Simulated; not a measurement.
# ZnSe (Stilleite, F-43m) under biaxial strain in the (001) plane, part 3 of 3

Wanted: the shifts of the zone-centre modes of ZnSe (Stilleite, F-43m) with strain.

DFT LDA, scalar-relativistic, plane waves, PAW; PAW set soft_1.

So far, highest optical mode at the zone centre (no LO-TO term) (cm⁻¹): step 4 (modes at rest) 218; step 6 (strain 4 %) 207.

## (7) Relaxation of a member: biaxial strain of -4 % in the (001) plane

The cell takes a biaxial strain of -4 % in the (001) plane. The strained lengths are held, while the rest of the cell and the atoms relax.

input.yaml reads:

```yaml
crystal:
  lattice:
    - [0.0, 2.6723284084, 2.8822973205]
    - [2.6723284084, 0.0, 2.8822973205]
    - [2.6723284084, 2.6723284084, 0.0]
  atoms:
    - { symbol: Zn, position: [0.0, 0.0, 0.0] }
    - { symbol: Se, position: [0.75, 0.75, 0.75] }
  conventional_axes: [[-1, 1, 1], [1, -1, 1], [1, 1, -1]]
kpoints:
  mp_grid: { grid: [12, 12, 12] }
hamiltonian:
  xc: lda
  pseudopotentials: { kind: paw, paw: { folder: soft_1 }, xc_functional: pbe }
scf:
  occupations: { method: gaussian, width: 0.02 }
output:
  forces: true
  stress: true
  eigenvalues: true
relax:
  adjacent_minimum: "off"
  f_tol: 0.001
  max_steps: 60
  cell: { stress_tol: 0.01, fix: [a, b, gamma] }
```

The run is started by

```console
$ dft run input.yaml --threads 4 --pin off --max-ram 10240MiB --backend cpu --events-out ev --progress --plain --runs-dir out
```

Numbers of over 12 decimals in the logs are rounded to 6 here.

What it wrote:

```text
[...]
Crystal: 2 atoms, lattice volume = 41.167 Å³
Basis set: ecut = 420 eV, 813 PW (Γ)
Bands: 18, of which v1, the nominal top of the filled ones, is band 14 counted from 1 (13 counted from 0)
Symmetry: 8 space group operations
[...]
k-points: 163 of 1728 (time reversal used)
[...]
k-point 162: bands = [... 10 lower, 1.0285, 1.9114, 5.3015, 5.3015, 10.4273, 11.3543, 18.0158, 19.2171]
--- Relaxed structure (3 steps of the walk, 3 accepted, 1 SCFs on fresh bases) ---
[...]
cell:  # Å, volume = 41.6261 Å³
    - [0, 2.6723284084, 2.914443]
    - [2.6723284084, 0, 2.914443]
    - [2.6723284084, 2.6723284084, 0]
  atoms:
    - { symbol: Zn, position: [0, 0, 0] }
    - { symbol: Se, position: [0.750000, 0.750000, 0.75] }
[key lines of the parts left out:]
SCF converged after 6 iterations
Free energy (F): -8630.821344 eV
Fermi energy:    8.219444 eV
P = ⅓ Tr σ = 2.5888 GPa (25.888 kbar)
```

Wall time 11 s (4 threads of Arm Neoverse V2, shared host); peak memory 0.45 GiB.

Step by step:

| step | energy less that of the first step (eV) | largest force component (eV/Å) | pressure (GPa) | volume (Å³) |
| --- | --- | --- | --- | --- |
| 1 | 0.0000 | 0.0000 | 3.58 | 41.17 |
| 2 | -0.0017 | 0.0000 | 2.90 | 41.48 |
| 3 | -0.0019 | 0.0000 | 2.59 | 41.63 |
| 4* | -0.0020 | 0.0000 | 2.59 | 41.63 |

Relaxation steps marked * repeat the geometry before them on a plane-wave basis chosen anew for their cell, so energy and pressure can jump there.

The run keeps the 8 symmetry operations that it works with, so distortions that break them were not tested.

```
conventional cell, symmetrised  before  after  change
                         a (Å)   3.779  3.779  -0.0 %
                         b (Å)   3.779  3.779  -0.0 %
                         c (Å)   5.765  5.829  +1.1 %
              volume (Å³/atom)   20.58  20.81  +1.1 %
```

Final coordinates:

```cif
data_structure
_symmetry_space_group_name_H-M 'P 1'
_symmetry_Int_Tables_number 1
_cell_length_a 3.9542
_cell_length_b 3.9542
_cell_length_c 3.7792
_cell_angle_alpha 61.453
_cell_angle_beta 61.453
_cell_angle_gamma 57.094
_cell_volume 41.63
loop_
_atom_site_label
_atom_site_type_symbol
_atom_site_fract_x
_atom_site_fract_y
_atom_site_fract_z
_atom_site_occupancy
Zn1 Zn 0.00000 0.00000 0.00000 1
Se2 Se 0.75000 0.75000 0.75000 1
```

Numbers from this step:

* pressure: 2.589 GPa
* gap on the k-mesh: 1.233 eV
* volume per atom: 20.81 Å³

The forces vanish by symmetry.

The cell grew by 1.1 % in volume.

## (8) Zone-centre modes of the member: biaxial strain of -4 % in the (001) plane

The zone-centre modes follow for biaxial strain of -4 % in the (001) plane, with the response to a field.

input.yaml, the sections that differ from step 7:

```yaml
crystal:
  lattice:
    - [0.0, 2.6723284084, 2.9144434983]
    - [2.6723284084, 0.0, 2.9144434983]
    - [2.6723284084, 2.6723284084, 0.0]
  atoms:
    - { symbol: Zn, position: [0.0, 0.0, 0.0] }
    - { symbol: Se, position: [0.75, 0.75, 0.75] }
scf:
  occupations: { method: fixed }
output:
  eigenvalues: true
phonons:
  method: dfpt
  dielectric: true
  rigid_motions: translations
# kpoints, hamiltonian: as in step 7
# relax: removed
```

What it wrote:

```text
[...]
Crystal: 2 atoms, lattice volume = 41.626 Å³
Basis set: ecut = 420 eV, 813 PW (Γ), exchange–correlation on 54×54×54 points (8 copies of the dense FFT grid, shifted against one another)
Bands: 18, of which v1, the nominal top of the filled ones, is band 14 counted from 1 (13 counted from 0)
Symmetry: 8 space group operations
k-points: 868 of 1728 (irreducible under 1 space group operation, time reversal used)
[...]
optical modes at Γ + LO–TO along q̂ = [1.0000, 0.0000, 0.0000]:
      ω (cm⁻¹)  modes    IR ((D/Å)²/amu)
[...]
optical modes at Γ + LO–TO along q̂ = [0.0000, 1.0000, 0.0000]:
      ω (cm⁻¹)  modes    IR ((D/Å)²/amu)
[...]
235.84      1             2.8489
        256.78      1             2.1914
  optical modes at Γ + LO–TO along q̂ = [0.0000, 0.0000, 1.0000]:
      ω (cm⁻¹)  modes    IR ((D/Å)²/amu)
        225.36      2             4.3829
        272.84      1             2.8489
[key lines of the parts left out:]
SCF converged after 10 iterations
Free energy (F): -8630.821345 eV
Fermi energy:    7.603050 eV
```

The job ended after 2.6 min (4 threads; peak memory 3.3 GiB; 10 min of CPU time).

This step gave:

- sum-rule residual before enforcement: 1.07e-4 eV/Å²
- miss of the charge sum rule: 0.001058 e
- estimated error of the dielectric tensor: 0.02063
- estimated error of the Born charges: 0.01757 e
- highest optical mode at the zone centre (no LO-TO term): 235.8 cm⁻¹
- lowest optical zone-centre mode: 225.4 cm⁻¹
- mean high-frequency dielectric constant: 7.527
- largest Born charge (third of the trace): 1.929 e
- mean static dielectric constant: 9.876
- top of the zone-centre spectrum with the field: 272.8 cm⁻¹

Without the LO-TO term. Patterns of degenerate modes are one choice out of their space. Modes at Γ, with each element's share of the kinetic energy:

| mode | frequency (cm⁻¹) | symmetry | Zn % | Se % |
| --- | --- | --- | --- | --- |
| 1 | 0.0 | acoustic | 45 | 55 |
| 2 | 0.0 | acoustic | 45 | 55 |
| 3 | 0.0 | acoustic | 45 | 55 |
| 4 | 225.4 | E | 55 | 45 |
| 5 | 225.4 | E | 55 | 45 |
| 6 | 235.8 | B2 | 55 | 45 |

Transverse modes. Lines of the infrared spectrum (strongest = 100):

```
position (cm⁻¹)  label  relative intensity
            225      E                 100
            236     B2                  65
```

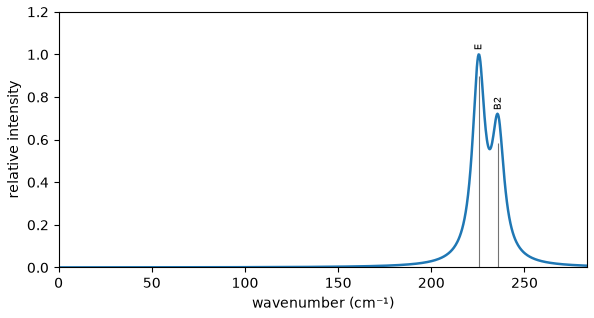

The infrared spectrum, broadened with Lorentzians of width 8 cm⁻¹; bars mark the lines.

Without the LO-TO term the lowest optical mode is real, 225 cm⁻¹, and the highest lies at 235.8 cm⁻¹.

The log warns of the k mesh: “the force constants stand on the 12×12×12 k-mesh, whose period is 11.69 times the interband length at k = (0.0000, 0.0000, 0.0000), direct gap 1.233 eV, under 14: take them and everything formed from them as unconverged”. So the frequencies of this run count as unconverged too.

## (9) The series together

The members are set side by side, also those not shown above.

Stress is positive in compression; energies are extrapolated to zero smearing, and E0 is that at rest; the axis is the normal of the plane; the edges not held and the atoms are relaxed in each cell. State of the crystal along the series:

```
strain (%)  in-plane stress (GPa)  free strain along [001] (%)  E - E0 (meV/atom)  gap on mesh (eV)  ε∞ along the axis  ε∞ across the axis, mean  ε0 along the axis  ε0 across the axis, mean  largest Born charge in size, a third of the trace (e)  top mode with the field, highest of q along x, y and z (cm⁻¹)
        -4                   3.88                        4.698              20.08             1.233              7.756                     7.412              10.38                     9.623                                                  1.929                                                          272.8
        -3                  2.817                        3.543              11.04             1.243               7.67                     7.415              10.29                     9.704                                                  1.937                                                          267.7
        -2                  1.819                        2.374              4.798             1.249                7.6                     7.432              10.22                     9.812                                                  1.946                                                          262.7
        -1                 0.8819                        1.192              1.174              1.25              7.546                     7.463              10.16                     9.948                                                  1.957                                                          257.7
         0               -0.00238                            0                  0             1.247              7.507                     7.507              10.11                     10.11                                                  1.969                                                          252.8
         1                -0.8232                       -1.226              1.126             1.159              7.483                     7.565              10.08                     10.31                                                  1.982                                                          251.5
         2                 -1.598                       -2.463              4.394             1.076              7.475                     7.636              10.06                     10.53                                                  1.996                                                            250
         3                 -2.325                       -3.724               9.66            0.9971              7.482                     7.721              10.05                     10.79                                                  2.012                                                          248.4
         4                 -3.006                        -5.01              16.78            0.9222              7.505                      7.82              10.06                     11.09                                                   2.03                                                          246.7
```

Without the LO-TO term; optical modes are counted from below at rest and tracked from member to member by their patterns, and modes that stay within 0.3 cm⁻¹ of each other stand once; labels, where given, are those at rest; the edges not held and the atoms are relaxed in each cell. Optical modes along the series:

```csv
strain (%),"optical mode 1 T2, singlet (cm⁻¹)","optical mode 2 T2, doublet (cm⁻¹)"
-4,235.8,225.4
-3,231.1,223.8
-2,226.5,222
-1,222.1,220
0,217.8,217.8
1,213.7,215.4
2,209.7,212.9
3,205.9,210.1
4,202.2,207.1
```

Value and slope at zero strain of a cubic (a lower polynomial where under five rows exist) through the rows within 2 % of rest. Slopes at rest:

```csv
mode,frequency (cm⁻¹),shift per percent of strain (cm⁻¹),shift per GPa of compressive stress (cm⁻¹)
"optical mode 1 T2, singlet",217.8,-4.21,4.94
"optical mode 2 T2, doublet",217.8,-2.29,2.69
```

## (10) Outcome

```json
{
 "members": "9",
 "highest optical mode at the zone centre (no LO-TO term), at rest": "217.8 cm⁻¹",
 "biaxial modulus in the (001) plane": "85.2 GPa",
 "optical mode 1 T2, singlet, shift per percent": "-4.21 cm⁻¹",
 "optical mode 2 T2, doublet, shift per percent": "-2.29 cm⁻¹"
}
```

What this shows: The stress changes by 0.85 GPa for each percent, a biaxial modulus of 85 GPa in the (001) plane. For each percent the free edge responds with -1.21 %. The strain lowers the symmetry: the level at 217.8 cm⁻¹ splits, into 235.8 and 225.4 cm⁻¹ at -4 %. The fastest shift in the table of slopes is -4.2 cm⁻¹ for each percent (optical mode 1 T2, singlet), or 4.9 cm⁻¹ for each GPa of compressive stress. For small strain, the measured shift of a line that Raman or infrared light can see, divided by its slope, estimates the stress, if the state of stress is of this kind. For infrared-active modes these slopes hold for the transverse lines; longitudinal ones carry the field and shift otherwise. With the field response the log warns that the k mesh is coarse for the force constants too, so the frequencies are to be taken as unconverged. These are harmonic frequencies at zero temperature: anharmonic shifts, linewidths and thermal expansion are left out. The PAW files were made for PBE; the program adapts parts of them to the functional of the run, but their partial waves stay those of PBE, an approximation that was not tested in this session. Only the zone centre was solved, so an instability at another wavevector cannot show here.

[Logs are printed without paths, hosts, clocks, repeated set-up lines and the standing remarks that a program may print on its own settings, such as how far it seeks lower states.]

[Hosts, paths, dates, database ids (printed as entryN), source tags and the programs' standing remarks are cut or masked in the printed files.]
